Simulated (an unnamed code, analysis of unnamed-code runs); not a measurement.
## Ca_B (−1) in a 64-atom cell of BP (F-43m)

Wanted: the geometry of Ca_B at charge −1 in BP (F-43m), and the states that it brings. We take a cell of 64 host atoms with 1 B taken out and 1 Ca put in.

Program: the unnamed code. Level of theory: plane-wave PAW DFT, LDA; relaxation and single points of a defect supercell at fixed charge in a uniform background. Results are calculated unless marked as measured.

## 1. The starting structure

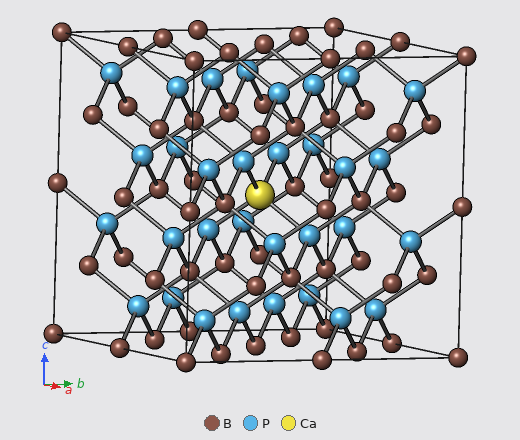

Start, viewed slightly off an axis; boron brown, phosphorus blue, calcium yellow. Bonds to atoms that aren't drawn are left out. Some periodic images of atoms are drawn too.

The cell holds 64 atoms: 31 B, 32 P and 1 Ca. Its edges and angles: a = 8.981 Å, b = 8.981 Å, c = 8.981 Å, α = 90.0°, β = 90.0°, γ = 90.0°. It derives from BP (space group F-43m). Nearest the centre at fractional (0.500, 0.500, 0.500): Ca57 at 0.00 Å, P8 at 1.94 Å, P53 at 1.94 Å, P31 at 1.94 Å, P46 at 1.94 Å, B27 at 3.18 Å, B19 at 3.18 Å, B12 at 3.18 Å. The cell carries charge −1.

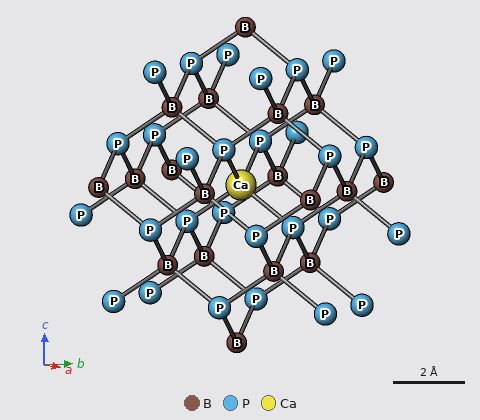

The atoms within 5 Å of the centre.

Screening for the image-charge correction: ε∞ = 9.30, ε0 = 9.45, computed on the host (DFPT, PBEsol, on the LDA cell), and a cell off the functional's own equilibrium shifts the ionic part.

The cell's shortest repeat is 9.0 Å.

The total moment is held at 2 μB.

## 2. Relaxing the atoms, LDA

Random displacements of about 0.05 Å break the site symmetry at the start, so that the relaxation can reach a distorted minimum if there is one. Forces are taken at the zone centre alone. The cell holds 1 electron more than the neutral one, with a uniform background that keeps it neutral on the whole. The moment is locked at 2 μB to get this spin state; other moments, where tried, are runs of their own.

Input file qm1_M2.relax_smeared/input.yaml:

```yaml
crystal:
  lattice:
    - [8.98063008, 0.0, 0.0]
    - [0.0, 0.0, -8.98063008]
    - [0.0, 8.98063008, 0.0]
  atoms:
    - { symbol: B, position: [0.0, 0.0, 0.0] }
    - { symbol: B, position: [0.0, 0.25, 0.25] }
    - { symbol: B, position: [0.25, 0.0, 0.25] }
    - { symbol: B, position: [0.25, 0.25, 0.0] }
    - { symbol: P, position: [0.125, 0.125, 0.375] }
    - { symbol: P, position: [0.125, 0.375, 0.125] }
    - { symbol: P, position: [0.375, 0.125, 0.125] }
    - { symbol: P, position: [0.375, 0.375, 0.375] }
    - { symbol: B, position: [0.0, 0.0, 0.5] }
    - { symbol: B, position: [0.0, 0.25, 0.75] }
    - { symbol: B, position: [0.25, 0.0, 0.75] }
    - { symbol: B, position: [0.25, 0.25, 0.5] }
    - { symbol: P, position: [0.125, 0.125, 0.875] }
    - { symbol: P, position: [0.125, 0.375, 0.625] }
    - { symbol: P, position: [0.375, 0.125, 0.625] }
    - { symbol: P, position: [0.375, 0.375, 0.875] }
    - { symbol: B, position: [0.0, 0.5, 0.0] }
    - { symbol: B, position: [0.0, 0.75, 0.25] }
    - { symbol: B, position: [0.25, 0.5, 0.25] }
    - { symbol: B, position: [0.25, 0.75, 0.0] }
    - { symbol: P, position: [0.125, 0.625, 0.375] }
    - { symbol: P, position: [0.125, 0.875, 0.125] }
    - { symbol: P, position: [0.375, 0.625, 0.125] }
    - { symbol: P, position: [0.375, 0.875, 0.375] }
    - { symbol: B, position: [0.0, 0.5, 0.5] }
    - { symbol: B, position: [0.0, 0.75, 0.75] }
    - { symbol: B, position: [0.25, 0.5, 0.75] }
    - { symbol: B, position: [0.25, 0.75, 0.5] }
    - { symbol: P, position: [0.125, 0.625, 0.875] }
    - { symbol: P, position: [0.125, 0.875, 0.625] }
    - { symbol: P, position: [0.375, 0.625, 0.625] }
    - { symbol: P, position: [0.375, 0.875, 0.875] }
    - { symbol: B, position: [0.5, 0.0, 0.0] }
    - { symbol: B, position: [0.5, 0.25, 0.25] }
    - { symbol: B, position: [0.75, 0.0, 0.25] }
    - { symbol: B, position: [0.75, 0.25, 0.0] }
    - { symbol: P, position: [0.625, 0.125, 0.375] }
    - { symbol: P, position: [0.625, 0.375, 0.125] }
    - { symbol: P, position: [0.875, 0.125, 0.125] }
    - { symbol: P, position: [0.875, 0.375, 0.375] }
    - { symbol: B, position: [0.5, 0.0, 0.5] }
    - { symbol: B, position: [0.5, 0.25, 0.75] }
    - { symbol: B, position: [0.75, 0.0, 0.75] }
    - { symbol: B, position: [0.75, 0.25, 0.5] }
    - { symbol: P, position: [0.625, 0.125, 0.875] }
    - { symbol: P, position: [0.625, 0.375, 0.625] }
    - { symbol: P, position: [0.875, 0.125, 0.625] }
    - { symbol: P, position: [0.875, 0.375, 0.875] }
    - { symbol: B, position: [0.5, 0.5, 0.0] }
    - { symbol: B, position: [0.5, 0.75, 0.25] }
    - { symbol: B, position: [0.75, 0.5, 0.25] }
    - { symbol: B, position: [0.75, 0.75, 0.0] }
    - { symbol: P, position: [0.625, 0.625, 0.375] }
    - { symbol: P, position: [0.625, 0.875, 0.125] }
    - { symbol: P, position: [0.875, 0.625, 0.125] }
    - { symbol: P, position: [0.875, 0.875, 0.375] }
    - { symbol: Ca, position: [0.5, 0.5, 0.5] }
    - { symbol: B, position: [0.5, 0.75, 0.75] }
    - { symbol: B, position: [0.75, 0.5, 0.75] }
    - { symbol: B, position: [0.75, 0.75, 0.5] }
    - { symbol: P, position: [0.625, 0.625, 0.875] }
    - { symbol: P, position: [0.625, 0.875, 0.625] }
    - { symbol: P, position: [0.875, 0.625, 0.625] }
    - { symbol: P, position: [0.875, 0.875, 0.875] }
  host:
    repeats: [2, 2, 2]
    atoms:
      - { symbol: B, position: [0.0, 0.0, 0.0] }
      - { symbol: B, position: [0.0, 0.5, 0.5] }
      # ... 6 more atoms of the perfect host
total_charge: -1
basis:
  ecutwfc: 420
  xc_grid: 2
hamiltonian:
  xc: lda
kpoints:
  mp_grid: { grid: [1, 1, 1] }
magnetization:
  spin_polarized: true
  initial_magnetization: 2
  spin_locking: { lock_magnetization: hard }
scf:
  occupations: { method: fermi_dirac, width: 0.01 }
  max_iter: 80
output:
  forces: true
  charged_corrections:
    epsilon: 9.3
    static_epsilon: 9.45
    defect_position: [0.5, 0.5, 0.5]
relax:
  f_tol: 0.01
  max_steps: 80
  random_displacement: { amplitude: 0.05, seed: 20 }
checkpoint:
  write: "../qm1_M2.relax_smeared.run"
  compress: false
  write_wavefunctions: true
  write_every: 100000
```

Started as:

```sh
dft run input.yaml --threads 4 --pin off --max-ram 7536MiB --backend cpu --events-out ev --progress --plain --runs-dir out
```

Numbers of over 12 decimals in the logs are rounded to 6 here.

Log:

```text
[... repeated set-up lines and file paths are left out, and long positions are rounded to six places ...]
Engine: dft, aarch64-unknown-linux-gnu
Pseudopotentials: kind: paw
Pseudopotential: B, paw, valence charge 3, recommended cutoff 420 eV (normal), B.paw
Pseudopotential: P, paw, valence charge 5, recommended cutoff 420 eV (normal), P.paw
Pseudopotential: Ca, paw, valence charge 10, recommended cutoff 420 eV (normal), Ca.paw
Functional definition: SPW92
  exchange = slater_x
  correlation = pw_c
Crystal: 64 atoms, lattice volume = 724.303 Å³
Basis set: ecut = 420 eV, 14147 PW (Γ), exchange–correlation on 128×128×128 points (8 copies of the dense FFT grid, shifted against one another)
Bands: 197, of which v1, the nominal top of the filled ones, is band 132 counted from 1 (131 counted from 0)
Symmetry: 1 space group operations
k-points: 1
Non-local potential: B, projectors of the file, l = 0: 2, l = 1: 2, l = 2: 1
Non-local potential: P, projectors of the file, l = 0: 2, l = 1: 2, l = 2: 2
Non-local potential: Ca, projectors of the file, l = 0: 3, l = 1: 2, l = 2: 2
PAW form: soft (Blöchl's): semilocal exchange-correlation on the pseudo side does not see the compensation charge
PAW frozen core: B, regenerated for the run's functional, and the local potential with it (the file was generated under x = pbe(κ = 0.804, μ = 0.219515), c = pbe(β = 0.066725))
PAW frozen core: P, regenerated for the run's functional, and the local potential with it (the file was generated under x = pbe(κ = 0.804, μ = 0.219515), c = pbe(β = 0.066725))
PAW frozen core: Ca, regenerated for the run's functional, and the local potential with it (the file was generated under x = pbe(κ = 0.804, μ = 0.219515), c = pbe(β = 0.066725))
PAW one-centre angular grid: B, 110 points (default); XC on 64 Gauss nodes
PAW one-centre angular grid: P, 110 points (default); XC on 64 Gauss nodes
PAW one-centre angular grid: Ca, 110 points (default); XC on 64 Gauss nodes
Initial density: superposition of atomic densities (chi_scale 0.1, normalization cell, long waves kept (reshape's long-wave potential 0.20 eV rms))
Starting moments: Σ|m| = 2 μB on 64 of 64 sites
Initial wavefunctions: pseudopotential atomic-orbital guess
Functional: x = slater, c = lda
SCF iter   1: F=—  HF=-29689.288212 eV  |F-HF|=—  |Δ(HF+E_count)|=         —  Δρ=5.97e-2 (↑5.97e-2 ↓5.84e-2)  dr2=2.75e2  dr2_m=1.25e-2  M=2.000 μB ∫|m|=2.001 μB  β_m=0.30  ethr=3.10e-3  ⟨swp⟩=9.0  Hψ=2390  notcnv=0  defer=41
preconditioner: auto → Kerker (q_TF=auto, 2.306 Å⁻¹)  [metal: Δε(μ)=0.013 eV  Ē_g=10.872 eV  σ=0.010 eV  W_gap=0.31  n_scr=146 (ndim 8)  ℏωp=22.1 eV  f_vac=0.000  D(μ)=45.30/eV (n_scr^D=460)]
spin=Collinear: Kerker preconditioning applied to the charge; magnetization (m = ρ↑ − ρ↓) channel mixes plain (no charge-response kernel on spin).
SCF iter   2: F=—  HF=-29658.761625 eV  |F-HF|=—  |Δ(HF+E_count)|=    3.05e1  Δρ=3.61e-2 (↑3.61e-2 ↓3.50e-2)  dr2=6.74e1  dr2_m=3.97e-2  M=2.000 μB ∫|m|=2.004 μB  β_m=0.43  ethr=3.10e-3  ⟨swp⟩=3.5  Hψ=774  notcnv=0  defer=113
SCF iter   3: F=—  HF=-29644.392236 eV  |F-HF|=—  |Δ(HF+E_count)|=    1.44e1  Δρ=1.57e-2 (↑1.57e-2 ↓1.54e-2)  dr2=1.87e1  dr2_m=3.74e-3  M=2.000 μB ∫|m|=2.007 μB  β_m=0.48  ethr=3.10e-3  ⟨swp⟩=3.5  Hψ=760  notcnv=0  defer=106
SCF iter   4: F=—  HF=-29640.637244 eV  |F-HF|=—  |Δ(HF+E_count)|=    3.75e0  Δρ=5.45e-3 (↑4.25e-3 ↓5.45e-3)  dr2=7.57e-1  dr2_m=1.29e-2  M=2.000 μB ∫|m|=2.031 μB  β_m=0.63  ethr=3.10e-3  ⟨swp⟩=5.0  Hψ=623  notcnv=0  defer=106
SCF iter   5: F=—  HF=-29640.465025 eV  |F-HF|=—  |Δ(HF+E_count)|=   1.72e-1  Δρ=1.46e-3 (↑1.40e-3 ↓1.46e-3)  dr2=6.63e-2  dr2_m=1.17e-3  M=2.000 μB ∫|m|=2.031 μB  β_m=0.69  ethr=2.87e-4  ⟨swp⟩=2.0  Hψ=738  notcnv=0  defer=110
SCF iter   6: F=—  HF=-29640.459043 eV  |F-HF|=—  |Δ(HF+E_count)|=   5.98e-3  Δρ=5.50e-4 (↑4.80e-4 ↓5.50e-4)  dr2=1.34e-2  dr2_m=2.19e-4  M=2.000 μB ∫|m|=2.033 μB  β_m=0.73  ethr=2.51e-5  ⟨swp⟩=3.5  Hψ=579  notcnv=0  defer=110
SCF iter   7: F=—  HF=-29640.458348 eV  |F-HF|=—  |Δ(HF+E_count)|=   6.95e-4  Δρ=2.00e-4 (↑1.68e-4 ↓2.00e-4)  dr2=1.10e-3  dr2_m=2.25e-5  M=2.000 μB ∫|m|=2.032 μB  β_m=0.76  ethr=5.06e-6  ⟨swp⟩=2.5  Hψ=568  notcnv=0  defer=110
SCF iter   8: F=—  HF=-29640.458921 eV  |F-HF|=—  |Δ(HF+E_count)|=   5.73e-4  Δρ=6.40e-5 (↑5.42e-5 ↓6.40e-5)  dr2=9.89e-5  dr2_m=3.23e-6  M=2.000 μB ∫|m|=2.032 μB  β_m=0.80  ethr=4.17e-7  ⟨swp⟩=2.0  Hψ=550  notcnv=0  defer=110
SCF iter   9: F=—  HF=-29640.458916 eV  |F-HF|=—  |Δ(HF+E_count)|=   5.16e-6  Δρ=1.53e-5 (↑1.53e-5 ↓1.38e-5)  dr2=7.23e-6  dr2_m=4.31e-7  M=2.000 μB ∫|m|=2.032 μB  β_m=0.78  ethr=3.75e-8  ⟨swp⟩=2.0  Hψ=602  notcnv=0  defer=110
SCF iter  10: F=—  HF=-29640.458916 eV  |F-HF|=—  |Δ(HF+E_count)|=   4.96e-7  Δρ=4.32e-6 (↑3.17e-6 ↓4.32e-6)  dr2=4.22e-7  dr2_m=3.60e-8  M=2.000 μB ∫|m|=2.032 μB  β_m=0.80  ethr=9.47e-10  ⟨swp⟩=4.0  Hψ=946  notcnv=0
SCF iter  11: F=-29640.458916 eV  HF=-29640.458916 eV  |F-HF|=3.68e-8  |Δ(HF+E_count)|=   1.52e-8  Δρ=1.28e-6 (↑9.88e-7 ↓1.28e-6)  dr2=5.46e-8  dr2_m=3.43e-9  M=2.000 μB ∫|m|=2.032 μB  ethr=1.60e-10  ⟨swp⟩=3.0  Hψ=677  notcnv=0
SCF 1 converged in 11 iterations: F = -29640.458916 eV  dr2 = 5.46e-8
  greatest PAW one-centre occupation: 0.997 electrons in one spin orbital (limit 2), on the Ca atom at site 56 (counted from 0), in its partial waves of l = 0
relax step   1: F+E_penalty+E_count = -29640.45891579 eV  Δ(F+E_penalty+E_count) = +0.000e0 eV  max|allowed force component| = 7.759e0 eV/Å  Δτ_max = 0.0000 Å  (11 SCF iters, dr2 threshold 2.50e-6 eV, accepted)
[... the SCF cycles and remarks between the steps are left out from here to the last step ...]
relax step   2: F+E_penalty+E_count = -29648.26811649 eV  Δ(F+E_penalty+E_count) = -7.809e0 eV  max|allowed force component| = 4.430e0 eV/Å  Δτ_max = 0.1949 Å  (6 SCF iters, dr2 threshold 1.00e-4 eV, accepted)
relax step   3: F+E_penalty+E_count = -29651.79140791 eV  Δ(F+E_penalty+E_count) = -3.523e0 eV  max|allowed force component| = 1.602e0 eV/Å  Δτ_max = 0.1949 Å  (6 SCF iters, dr2 threshold 1.00e-4 eV, accepted)
relax step   4: F+E_penalty+E_count = -29652.63470409 eV  Δ(F+E_penalty+E_count) = -8.433e-1 eV  max|allowed force component| = 5.111e-1 eV/Å  Δτ_max = 0.1736 Å  (6 SCF iters, dr2 threshold 1.00e-4 eV, accepted)
relax step   5: F+E_penalty+E_count = -29652.73619925 eV  Δ(F+E_penalty+E_count) = -1.015e-1 eV  max|allowed force component| = 3.606e-1 eV/Å  Δτ_max = 0.0898 Å  (6 SCF iters, dr2 threshold 2.66e-5 eV, accepted)
relax step   6: F+E_penalty+E_count = -29652.90640443 eV  Δ(F+E_penalty+E_count) = -1.702e-1 eV  max|allowed force component| = 4.302e-1 eV/Å  Δτ_max = 0.1954 Å  (7 SCF iters, dr2 threshold 1.32e-5 eV, accepted)
relax step   7: F+E_penalty+E_count = -29653.04383999 eV  Δ(F+E_penalty+E_count) = -1.374e-1 eV  max|allowed force component| = 2.842e-1 eV/Å  Δτ_max = 0.1951 Å  (6 SCF iters, dr2 threshold 9.21e-5 eV, accepted)
relax step   8: F+E_penalty+E_count = -29653.07671160 eV  Δ(F+E_penalty+E_count) = -3.287e-2 eV  max|allowed force component| = 1.792e-1 eV/Å  Δτ_max = 0.0956 Å  (7 SCF iters, dr2 threshold 3.52e-5 eV, accepted)
relax step   9: F+E_penalty+E_count = -29653.10134965 eV  Δ(F+E_penalty+E_count) = -2.464e-2 eV  max|allowed force component| = 1.736e-1 eV/Å  Δτ_max = 0.1820 Å  (6 SCF iters, dr2 threshold 1.28e-5 eV, accepted)
relax step  10: F+E_penalty+E_count = -29653.10739771 eV  Δ(F+E_penalty+E_count) = -6.048e-3 eV  max|allowed force component| = 6.571e-2 eV/Å  Δτ_max = 0.0543 Å  (6 SCF iters, dr2 threshold 1.20e-5 eV, accepted)
relax step  11: F+E_penalty+E_count = -29653.11017732 eV  Δ(F+E_penalty+E_count) = -2.780e-3 eV  max|allowed force component| = 4.595e-2 eV/Å  Δτ_max = 0.0277 Å  (7 SCF iters, dr2 threshold 6.19e-7 eV, accepted)
relax step  12: F+E_penalty+E_count = -29653.11072735 eV  Δ(F+E_penalty+E_count) = -5.500e-4 eV  max|allowed force component| = 2.842e-2 eV/Å  Δτ_max = 0.0046 Å  (6 SCF iters, dr2 threshold 3.03e-7 eV, accepted)
relax step  13: F+E_penalty+E_count = -29653.11103883 eV  Δ(F+E_penalty+E_count) = -3.115e-4 eV  max|allowed force component| = 2.770e-3 eV/Å  Δτ_max = 0.0028 Å  (5 SCF iters, dr2 threshold 3.09e-7 eV, accepted)
iter 1 solved again at ethr=3.06e-12 eV; its pass at ethr=3.10e-3 eV (dr2=8.07e-9 eV) is discarded
SCF iter   1: F=—  HF=-29653.111039 eV  |F-HF|=—  |Δ(HF+E_count)|=         —  Δρ=5.74e-7 (↑5.74e-7 ↓5.21e-7)  dr2=8.02e-9  dr2_m=2.34e-10  M=2.000 μB ∫|m|=2.039 μB  β_m=0.30  ethr=3.06e-12  ⟨swp⟩=2.0  Hψ=1362  notcnv=0  defer=108
SCF iter   2: F=-29653.111039 eV  HF=-29653.111039 eV  |F-HF|=5.60e-10  |Δ(HF+E_count)|=  2.44e-10  Δρ=4.34e-7 (↑4.34e-7 ↓3.92e-7)  dr2=4.13e-9  dr2_m=1.40e-10  M=2.000 μB ∫|m|=2.039 μB  ethr=3.04e-12  ⟨swp⟩=2.0  Hψ=662  notcnv=0
SCF 14 converged in 2 iterations: F = -29653.111039 eV  dr2 = 4.13e-9
relax step  14: F+E_penalty+E_count = -29653.11103883 eV  Δ(F+E_penalty+E_count) = -1.277e-9 eV  max|allowed force component| = 2.770e-3 eV/Å  Δτ_max = 0.0000 Å  (2 SCF iters, accepted)
NSCF: frozen V_eff on 1 k-points
the band table was solved once a step of the walk had ended and its energy, with any forces and stress, was formed, with the checks that follow a solve (2034 applications of the Hamiltonian). They found nothing against the state; [...]
SCF converged after 2 iterations
Magnetization: 2.0000 μB (133.0000 up, 131.0000 down)
Absolute magnetization: 2.0438 μB (∫|ρ↑−ρ↓|, with the PAW one-centre terms)
Spin contamination: 0.0012 ħ² per cell (⟨S²⟩ above its minimum at these occupations)
Per-site moments (μB) at R_I (Å): [(0.0076782, 0.802846), (0.00855344, 0.799197), (0.010094, 0.803477), [... 61 left out ...]
Free energy (F): -29653.111039 eV
Harris-Foulkes:  -29653.111039 eV  (|F-HF|=5.60e-10)
Internal energy: -29653.108850 eV  (E = F + TS)
E sigma→0 (E₀):  -29653.109944 eV
Entropy (-TS):   -0.002189 eV (-0.034 meV/atom)
Fermi energy:    10.594730 (↑ 10.914582, ↓ 10.185380) eV
--- Per-component energies (eV) ---
  E_band       = 708.692022
  E_kinetic    = 4258.953381
  E_local      = -2878.711861  (includes V_loc(G=0)·N_el)
  E_nonlocal   = 1568.845387
  E_hartree    = 799.250838
  E_xc         = -3166.945828
  E_vxc        = -3404.413028  (∫ρ·V_xc dr)
  E_paw        = -20355.538647  (= ΣΔE_a)
  E_vpaw       = -434.483381  (= ΣTr[D̂ρ^β])
  E_aug_tail   = -0.000019  (compensation charges beyond the density's cutoff)
  E_ewald      = -9884.421377
  E_core_change = 5.459276  (= ΣΔE_core)
  E_smearing   = -0.002189  (= −TS)
  E_closure    = -0.000000  (closes the sum)
  E_deformation_potential = -17.175884  (in the stress; not in F)
  Σ components = -29653.111039   (vs F -29653.111039, Δ=0.00e0)
--- Forces (eV/Å), atoms counted from 1 ---
  atom   1  B      0.00080938     0.00071669     0.00096304
  atom   2  B     -0.00031704    -0.00105950     0.00004750
  [... 5 atoms left out ...]
  atom   8  P     -0.00036512    -0.00042911    -0.00103207
  [... 3 atoms left out ...]
  atom  12  B     -0.00026728     0.00081002    -0.00096518
  [... 6 atoms left out ...]
  atom  19  B     -0.00023001    -0.00056572     0.00231376
  [... 7 atoms left out ...]
  atom  27  B     -0.00023227    -0.00044302    -0.00023324
  [... 3 atoms left out ...]
  atom  31  P      0.00043659    -0.00057700    -0.00097977
  [... 10 atoms left out ...]
  atom  42  B     -0.00021553     0.00006926    -0.00217778
  [... 1 atom left out ...]
  atom  44  B     -0.00004685     0.00059814    -0.00219651
  [... 1 atom left out ...]
  atom  46  P      0.00010098     0.00002605     0.00276899
  [... 6 atoms left out ...]
  atom  53  P      0.00005400    -0.00022332    -0.00202097
  [... 3 atoms left out ...]
  atom  57  Ca     0.00181438     0.00051129     0.00248981
  [... 7 atoms left out ...]
  max |Σ_I F_I| component: 9.60e-5 eV/Å
--- Charged-cell corrections in eV (Makov–Payne, q = -1.000 e, ε = 9.450) ---
  F (periodic)     = -29653.111039  (uncorrected; the corrections below are reported, never added to it)
  E_corr1          = +0.240707  (monopole, q²α_M/2εL)
  F Makov-Payne    = -29652.870332  (F + E_corr1; no measured alignment; for a localised charge, not one spread in a band: unchecked)
  no potential alignment in this run, which stands beside a crystal: run the host's input off dft write-host-input, and read the two finished runs by dft place-levels (neither reads a slab, a wire or a sheet, whose cell leaves a vacuum)
--- Band table (eV) ---
  k-point 0 ↑: bands = ["-29.1399", "-10.9347", "-10.6411", "-10.5945", [... 189 left out ...] "16.1575", "16.2363", "16.3616", "16.3629"]
  k-point 0 ↓: bands = ["-29.0900", "-10.8710", "-10.5952", "-10.5357", [... 189 left out ...] "16.1851", "16.2705", "16.3952", "16.3979"]
--- Relaxed structure (14 steps of the walk, 14 accepted, 0 SCFs on fresh bases) ---
  F+E_penalty+E_count = -29653.11103883 eV   max|allowed force component| = 2.770e-3 eV/Å
  atoms:
    - { symbol: B, position: [-0.000258, 0.002051, 9.151287502190511e-5] }
    - { symbol: B, position: [-0.001409, 0.251501, 0.250825] }
    [... 5 atoms left out ...]
    - { symbol: P, position: [0.319888, 0.329668, 0.320233] }
    [... 3 atoms left out ...]
    - { symbol: B, position: [0.243645, 0.248482, 0.501144] }
    [... 6 atoms left out ...]
    - { symbol: B, position: [0.244205, 0.509212, 0.244565] }
    [... 7 atoms left out ...]
    - { symbol: B, position: [0.247411, 0.504224, 0.752441] }
    [... 3 atoms left out ...]
    - { symbol: P, position: [0.367284, 0.635842, 0.632546] }
    [... 10 atoms left out ...]
    - { symbol: B, position: [0.498703, 0.248492, 0.756185] }
    [... 1 atom left out ...]
    - { symbol: B, position: [0.755812, 0.248501, 0.499037] }
    [... 1 atom left out ...]
    - { symbol: P, position: [0.679482, 0.329841, 0.679830] }
    [... 6 atoms left out ...]
    - { symbol: P, position: [0.632141, 0.635740, 0.367693] }
    [... 3 atoms left out ...]
    - { symbol: Ca, position: [0.499548, 0.420429, 0.500104] }
    [... 7 atoms left out ...]
```

The job ended after 83 s (4 threads of Arm Neoverse V1, shared host; peak memory 1.1 GiB).

(Part 1 of 2 ends here.)

[Logs are printed without paths, hosts, clocks, repeated set-up lines and the standing remarks that a program may print on its own settings, such as how far it seeks lower states.]

[Hosts, paths, dates, database ids (printed as entryN), source tags and the programs' standing remarks are cut or masked in the printed files.]

[A defect's name tells the site on which it was built; relaxed atoms can leave that site.]

[For some hosts the program warned that the k-mesh of the response run may be too coarse for force constants and the static dielectric constant; such warnings are not shown here.]
